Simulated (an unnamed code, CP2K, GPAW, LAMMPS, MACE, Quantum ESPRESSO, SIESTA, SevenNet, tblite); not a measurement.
# Quantum ESPRESSO runs on liquid N-methylformamide at 298 K (108 atoms)

Wanted: Quantum ESPRESSO inputs and outputs for liquid N-methylformamide at 298 K (108 atoms), checked against a plane-wave reference.

Method: the method is named at each step, in Quantum ESPRESSO 7.5.

### Step 1. The starting structure

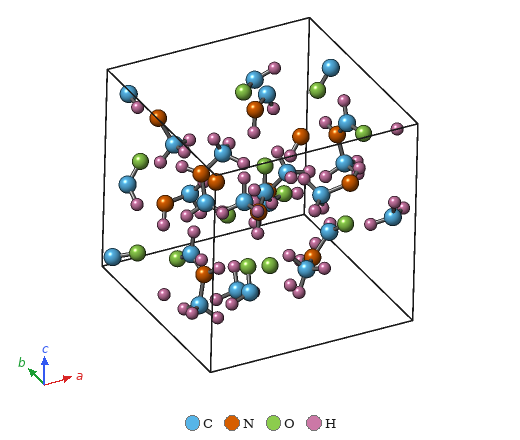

Start, viewed slightly off an axis; carbon blue, nitrogen orange, oxygen green, hydrogen pink. Bonds to atoms that aren't drawn are left out. Some periodic images of atoms are drawn too.

The cell holds 108 atoms: 24 C, 12 N, 12 O and 60 H. Cell: a = 10.550 Å, b = 10.550 Å, c = 10.550 Å, α = 90.0°, β = 90.0°, γ = 90.0°. 12 N-methylformamide placed at random, at 1 g/cm³; overlaps pushed apart, then 10 ps at 398 K with MMFF94 bonds, angles, torsions, charges and radii (Halgren, J. Comput. Chem. 17, 490 (1996)) in harmonic and 12-6 forms. Snapshot after 20 ps at 298 K and fixed volume.

The yardstick, on the same geometry:

```
method                                           : Kohn-Sham DFT, PBE, PAW, plane waves (unnamed code); cutoff 420 eV, Γ point, fermi-dirac smearing of 0.05 eV; PAW set soft_2
r.m.s. force component                           : 0.9321 eV/Å
longest force                                    : 3.73 eV/Å
pressure                                         : 2.363 GPa
gap (highest filled to lowest empty level) : 4.049 eV
SCF cycles                                       : 11
time                                             : 12 s on 4 threads of Arm Neoverse V1, shared host
CPU time                                         : 47 s
```

### Step 2. PBE, sssp-1.3.0-efficiency, 60/480 Ry

Method: Kohn-Sham DFT, PBE, SSSP efficiency 1.3.0 pseudopotentials, plane waves.

pw.in reads:

```
&control
  calculation = 'scf'
  pseudo_dir = './pseudo'
  outdir = './tmp'
  disk_io = 'none'
  tprnfor = .true.
  tstress = .true.
/
&system
  ibrav = 0
  nat = 108
  ntyp = 4
  ecutwfc = 60
  ecutrho = 480
  nosym = .true.
  occupations = 'smearing'
  smearing = 'fd'
  degauss = 0.003675
/
&electrons
  conv_thr = 5.4e-07
  electron_maxstep = 100
  mixing_beta = 0.4
  mixing_mode = 'plain'
  diagonalization = 'david'
/
ATOMIC_SPECIES
C 12.011 C.upf
N 14.007 N.upf
O 15.999 O.upf
H 1.008 H.upf
CELL_PARAMETERS angstrom
10.55022 0.00000 0.00000
0.00000 10.55022 0.00000
0.00000 0.00000 10.55022
ATOMIC_POSITIONS crystal
C 0.42340 0.99094 0.26126
N 0.29106 0.97238 0.25605
C 0.21021 0.04448 0.32787
O 0.24104 0.12450 0.40725
H 0.46374 0.96394 0.16910
H 0.43831 0.09470 0.27716
H 0.46114 0.93725 0.34196
H 0.25400 0.91694 0.18797
H 0.10942 0.02216 0.30678
C 0.08983 0.54360 0.84078
N 0.03694 0.59709 0.96044
C 0.91656 0.64548 0.95803
O 0.85609 0.64877 0.85787
H 0.03344 0.56083 0.75686
H 0.18492 0.57813 0.82100
H 0.08668 0.44430 0.85816
H 0.09604 0.60925 0.04104
H 0.88864 0.68952 0.04864
C 0.62528 0.29058 0.20257
N 0.71066 0.39280 0.18521
C 0.79973 0.40998 0.28219
O 0.83581 0.32976 0.35620
H 0.66873 0.20801 0.24055
H 0.55367 0.32111 0.27537
H 0.57592 0.26310 0.11257
H 0.69438 0.47213 0.13072
H 0.85191 0.49757 0.26298
C 0.27240 0.22749 0.67174
N 0.36757 0.26841 0.57319
C 0.45008 0.36755 0.59925
O 0.47152 0.41012 0.70355
H 0.18040 0.25896 0.62851
H 0.28249 0.12317 0.67763
H 0.29218 0.27089 0.76522
H 0.35204 0.24402 0.48255
H 0.50126 0.39435 0.51531
C 0.38884 0.47898 0.05607
N 0.46402 0.49836 0.94457
C 0.56318 0.57554 0.95348
O 0.61737 0.60559 0.05319
H 0.41104 0.55403 0.13027
H 0.29051 0.49004 0.02929
H 0.41732 0.38405 0.09084
H 0.44124 0.46404 0.85283
H 0.60455 0.58936 0.86302
C 0.10714 0.30938 0.14613
N 0.15379 0.35894 0.26342
C 0.15437 0.48102 0.30111
O 0.13868 0.57439 0.23104
H 0.03066 0.23466 0.16600
H 0.07688 0.39200 0.09112
H 0.17460 0.26526 0.08852
H 0.18889 0.29191 0.32196
H 0.17270 0.49486 0.40174
C 0.72027 0.65787 0.46938
N 0.65502 0.70914 0.36444
[... 48 atom lines left out ...]
H 0.05765 0.03338 0.77604
H 0.19944 0.00987 0.86947
H 0.93444 0.06673 0.95501
H 0.94476 0.96828 0.13852
K_POINTS gamma
```

On the command line:

```console
> OMP_NUM_THREADS=1 mpirun -np 2 pw.x -in pw.in > output.txt
```

Output:

```text
Program PWSCF
     gamma-point specific algorithms are used
     Parallelization info
     sticks:   dense  smooth     PW     G-vecs:    dense   smooth      PW
     Min        7595    3793    945               703665   248727   31105
     Max        7598    3796    948               703674   248736   31108
     Sum       15193    7589   1893              1407339   497463   62213
     bravais-lattice index     =            0
     lattice parameter (alat)  =      19.9370  a.u.
     unit-cell volume          =    7924.6693 (a.u.)^3
     number of atoms/cell      =          108
     number of atomic types    =            4
     number of electrons       =       288.00
     number of Kohn-Sham states=          173
     kinetic-energy cutoff     =      60.0000  Ry
     charge density cutoff     =     480.0000  Ry
     scf convergence threshold =      5.4E-07
     mixing beta               =       0.4000
     number of iterations used =            8  plain     mixing
     Exchange-correlation= PBE
                           (   1   4   3   4   0   0   0)
     crystal axes: (cart. coord. in units of alat)
               a(1) = (   1.000000   0.000000   0.000000 )
               a(2) = (   0.000000   1.000000   0.000000 )
               a(3) = (   0.000000   0.000000   1.000000 )
     reciprocal axes: (cart. coord. in units 2 pi/alat)
               b(1) = (  1.000000  0.000000  0.000000 )
               b(2) = (  0.000000  1.000000  0.000000 )
               b(3) = (  0.000000  0.000000  1.000000 )
     PseudoPot. # 1 for C :
     Pseudo is Projector augmented-wave + core cor, Zval =  4.0
     PseudoPot. # 2 for N :
     Pseudo is Ultrasoft + core correction, Zval =  5.0
     PseudoPot. # 3 for O :
     Pseudo is Projector augmented-wave + core cor, Zval =  6.0
     PseudoPot. # 4 for H :
     Pseudo is Ultrasoft, Zval =  1.0
     atomic species   valence    mass     pseudopotential
     C                 4.00    12.01100     C ( 1.00)
     N                 5.00    14.00700     N ( 1.00)
     O                 6.00    15.99900     O ( 1.00)
     H                 1.00     1.00800     H ( 1.00)
     No symmetry found
   Cartesian axes
     number of k points=     1  Fermi-Dirac smearing, width (Ry)=  0.0037
                       cart. coord. in units 2pi/alat
        k(    1) = (   0.0000000   0.0000000   0.0000000), wk =   2.0000000
     Dense  grid:   703670 G-vectors     FFT dimensions: ( 144, 144, 144)
     Smooth grid:   248732 G-vectors     FFT dimensions: ( 100, 100, 100)
     Check: negative core charge=   -0.000001
     Initial potential from superposition of free atoms
     starting charge     287.9983, renormalised to     288.0000
     Starting wfcs are  252 randomized atomic wfcs
     Self-consistent Calculation
     iteration #  1     ecut=    60.00 Ry     beta= 0.40
     total energy              =   -1254.67844496 Ry
     estimated scf accuracy    <      10.79317718 Ry
     iteration #  2     ecut=    60.00 Ry     beta= 0.40
     total energy              =   -1255.65099830 Ry
     estimated scf accuracy    <       1.46270724 Ry
     iteration #  3     ecut=    60.00 Ry     beta= 0.40
     total energy              =   -1255.78911898 Ry
     estimated scf accuracy    <       0.34106412 Ry
     iteration #  4     ecut=    60.00 Ry     beta= 0.40
     total energy              =   -1255.78978478 Ry
     estimated scf accuracy    <       0.08432280 Ry
     iteration #  5     ecut=    60.00 Ry     beta= 0.40
     total energy              =   -1255.79757142 Ry
     estimated scf accuracy    <       0.00566073 Ry
     iteration #  6     ecut=    60.00 Ry     beta= 0.40
     total energy              =   -1255.79845842 Ry
     estimated scf accuracy    <       0.00084404 Ry
     iteration #  7     ecut=    60.00 Ry     beta= 0.40
     total energy              =   -1255.79855943 Ry
     estimated scf accuracy    <       0.00019110 Ry
     iteration #  8     ecut=    60.00 Ry     beta= 0.40
     total energy              =   -1255.79858944 Ry
     estimated scf accuracy    <       0.00003189 Ry
     iteration #  9     ecut=    60.00 Ry     beta= 0.40
     total energy              =   -1255.79859566 Ry
     estimated scf accuracy    <       0.00000411 Ry
     iteration # 10     ecut=    60.00 Ry     beta= 0.40
     total energy              =   -1255.79859574 Ry
     estimated scf accuracy    <       0.00000144 Ry
     iteration # 11     ecut=    60.00 Ry     beta= 0.40
     End of self-consistent calculation
          k = 0.0000 0.0000 0.0000 ( 31107 PWs)   bands (ev):
   -21.8948 -21.7171 -21.6486 -21.6264 -21.5911 -21.5541 -21.3045 -21.2454
   -21.1794 -21.0969 -20.9157 -20.6927 -18.8481 -18.7717 -18.6223 -18.5194
   -18.2390 -18.2174 -18.1854 -18.1584 -18.0912 -17.9147 -17.9121 -17.7377
   -13.3506 -13.2758 -13.2543 -13.2033 -13.0435 -12.9680 -12.8214 -12.7986
   -12.7925 -12.7527 -12.7063 -12.6288 -10.4599 -10.3965 -10.1126 -10.0790
    -9.9119  -9.7790  -9.7464  -9.6771  -9.6532  -9.4895  -9.4817  -9.4134
    -9.0053  -8.9482  -8.9078  -8.8521  -8.7153  -8.6452  -8.5731  -8.5220
    -8.5095  -8.4153  -8.3483  -8.2970  -7.1032  -6.9806  -6.9653  -6.9308
    -6.8972  -6.8595  -6.7858  -6.7654  -6.7267  -6.6611  -6.6201  -6.5877
    -6.5171  -6.5114  -6.4552  -6.4139  -6.3382  -6.3111  -6.2360  -6.2153
    -6.1642  -6.1383  -6.0793  -5.9887  -5.8633  -5.8417  -5.6797  -5.6304
    -5.5114  -5.4482  -5.3873  -5.3403  -5.2601  -5.2301  -5.1763  -5.1292
[...]
-1.6230  -1.5820  -1.5397  -1.4299  -1.3982  -1.3736  -1.2987  -1.2840
    -1.2381  -1.1934  -1.1725  -1.1286  -1.0613  -0.9943  -0.9253  -0.6666
     3.3826   3.4175   3.5186   3.5812   3.6747   3.7591   3.8357   3.9377
     4.0730   4.1202   4.1907   4.2939   4.3784   4.4633   4.5103   4.7153
     4.8819   5.0687   5.1948   5.2368   5.2942   5.4118   5.5343   5.6772
     5.7339   5.7579   5.8638   5.9646   6.0734
     the Fermi energy is     1.1418 ev
!    total energy              =   -1255.79859604 Ry
     estimated scf accuracy    <       0.00000018 Ry
     smearing contrib. (-TS)   =       0.00000000 Ry
     internal energy E=F+TS    =   -1255.79859604 Ry
     The total energy is F=E-TS. E is the sum of the following terms:
     one-electron contribution =   -1017.78121213 Ry
     hartree contribution      =     601.15693631 Ry
     xc contribution           =    -308.99459778 Ry
     ewald contribution        =    -268.03247975 Ry
     one-center paw contrib.   =    -262.14724268 Ry
     convergence has been achieved in  11 iterations
     Forces acting on atoms (cartesian axes, Ry/au):
     atom    1 type  1   force =     0.02546529    0.03767614    0.00200227
     atom    2 type  2   force =    -0.05514611    0.04924000    0.04526266
     atom    3 type  1   force =    -0.00310722   -0.05762414   -0.05667917
     atom    4 type  3   force =     0.01272177    0.01706507    0.00041143
     atom    5 type  4   force =     0.01078192   -0.00407926    0.01176071
     atom    6 type  4   force =     0.01398415   -0.02328288    0.00022289
     atom    7 type  4   force =     0.02181420    0.00050694   -0.00588335
     atom    8 type  4   force =    -0.02772378   -0.01407755   -0.01309563
     atom    9 type  4   force =     0.00796967    0.00295021    0.00325225
     atom   10 type  1   force =    -0.00059315    0.02044490    0.04916493
     atom   11 type  2   force =     0.00707446    0.02517490   -0.00543461
     atom   12 type  1   force =     0.07589581    0.00815445   -0.00754835
[...]
atom  104 type  4   force =     0.01757418   -0.03762270   -0.02721534
     atom  105 type  4   force =     0.02507531   -0.02765654    0.01815316
     atom  106 type  4   force =    -0.01114496    0.00344704    0.02356565
     atom  107 type  4   force =    -0.02387976    0.03151885   -0.01485977
     atom  108 type  4   force =    -0.03495577   -0.00545833    0.02225412
     Total force =     0.664851     Total SCF correction =     0.000839
     Computing stress (Cartesian axis) and pressure
          total   stress  (Ry/bohr**3)                   (kbar)     P=       22.80
   0.00017971  -0.00000719   0.00004022           26.44       -1.06        5.92
  -0.00000719   0.00012120   0.00002792           -1.06       17.83        4.11
   0.00004022   0.00002792   0.00016407            5.92        4.11       24.14
     Message from routine punch:
     Nothing written, as per user request (disk_io='none')
```

Banners, paths, timers and routine set-up lines are dropped from the logs unmarked, and long logs keep their key lines alone; longer cuts are marked.

Compared with the plane-wave run:

```yaml
r_m_s_force_component: 0.9497 eV/Å
r_m_s_difference_of_force_components: 39.98 meV/Å
longest_difference_of_force_vectors: 177.8 meV/Å
force_difference_over_r_m_s_force: 4.29 %
slope_of_forces_against_the_reference_s: 1.018
correlation_of_force_components: 0.9993
spacing_of_highest_filled_and_lowest_empty_level: 4.049 eV
gap_difference: -0.0001 eV
pressure: 2.28 GPa
pressure_difference: -0.0825 GPa
```

Length of the force difference by element (eV/Å):

```
element  atoms   mean   most
      C     24  0.080   0.18
      H     60  0.012  0.025
      N     12  0.023  0.030
      O     12   0.14   0.18
```

Levels nearest the highest filled one (eV from it): -0.73, -0.71, -0.63, -0.62, -0.57, -0.53, -0.51, -0.46, -0.39, -0.33, -0.26, 0.00, 4.05, 4.08, 4.19, 4.25, 4.34, 4.43, 4.50, 4.60, 4.74, 4.79, 4.86, 4.96.

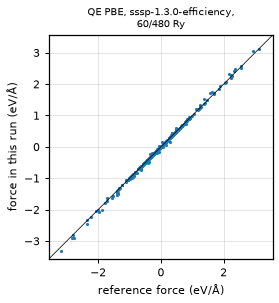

Force components against those of the reference; the line marks equality.

Local excerpt of 9 atoms (numbers count through the whole input) about N92, one of the 12 N atoms; x, y, z are measured from there.

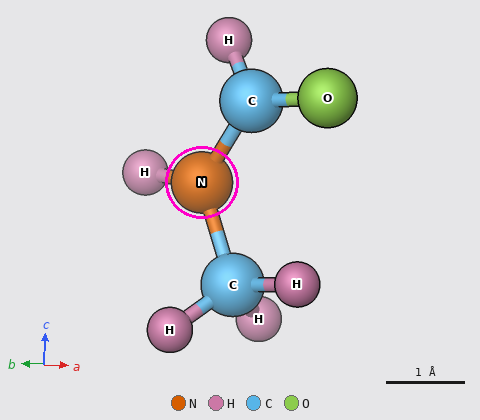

The atoms of the table, within 2.4 Å (arrows a, b, c point along x, y, z); some may hide others; the central atom is ringed.

```
atom      x      y      z  distance (Å)  bonds     Fx     Fy  Fz (eV/Å)
 N92   0.00   0.00   0.00          0.00      3  -0.80  -2.80      -0.01
 H98  -0.08   0.99   0.12          1.00      1   0.05   0.91       0.68
 C93   0.04  -0.84   1.06          1.35      3   1.39   1.76      -1.07
 C91   0.15  -0.50  -1.31          1.41      4   0.91  -0.65      -0.69
 H99   0.21  -0.18   1.85          1.87      1  -0.41   0.48       2.57
 H97   1.07  -0.02  -1.71          2.02      1  -0.30  -0.43      -0.45
 H96  -0.69  -0.25  -1.94          2.07      1  -0.43   0.16      -0.56
 H95   0.25  -1.62  -1.30          2.09      1   0.08   0.92      -0.01
 O94   0.24  -2.06   1.11          2.35      1  -0.48  -0.50      -0.41
```

Forces lie 4.3 % from the reference's.

### Step 3. Summary of results

```
force difference from the reference : QE PBE, sssp-1.3.0-efficiency, 60/480 Ry, 4.3 %
```

**Reading.** PBE on plane waves or a grid with other potentials, cutoffs or grids differs from the reference by 4.3 % (QE PBE, sssp-1.3.0-efficiency, 60/480 Ry) of the r.m.s. force; this holds the reference's own error, so differences of a few per cent don't tell which side is nearer the exact PBE result (QE's 60 Ry are 816 eV, against the reference's 420 eV). PBE gaps agree with the reference's 4.05 eV within 0.001 eV. The network of contacts between molecules at the start is that of the classical potential that made the cell, and needn't be the one that DFT or experiment would give. The reference's PBE has no dispersion term, which matters for the binding between molecules or layers. The density was typed from a rule of thumb and may lie off the real one at this temperature. The electronic-structure runs sample only Γ, in a cell whose shortest periodic width is 11 Å.

[Also dropped from logs without a mark: logging warnings of Python, and SIESTA's first energy breakdown and zero terms.]

[Logs are printed without paths, hosts, clocks, repeated set-up lines and the standing remarks that a program may print on its own settings, such as how far it seeks lower states.]

[Hosts, paths, dates, database ids (printed as entryN), source tags and the programs' standing remarks are cut or masked in the printed files.]

[The MMFF94 radii named for the starting cell were scaled by 0.96; in molecules described by MMFF94, hydrogen bound to N, O or S took a small fixed 12-6 site in their place.]
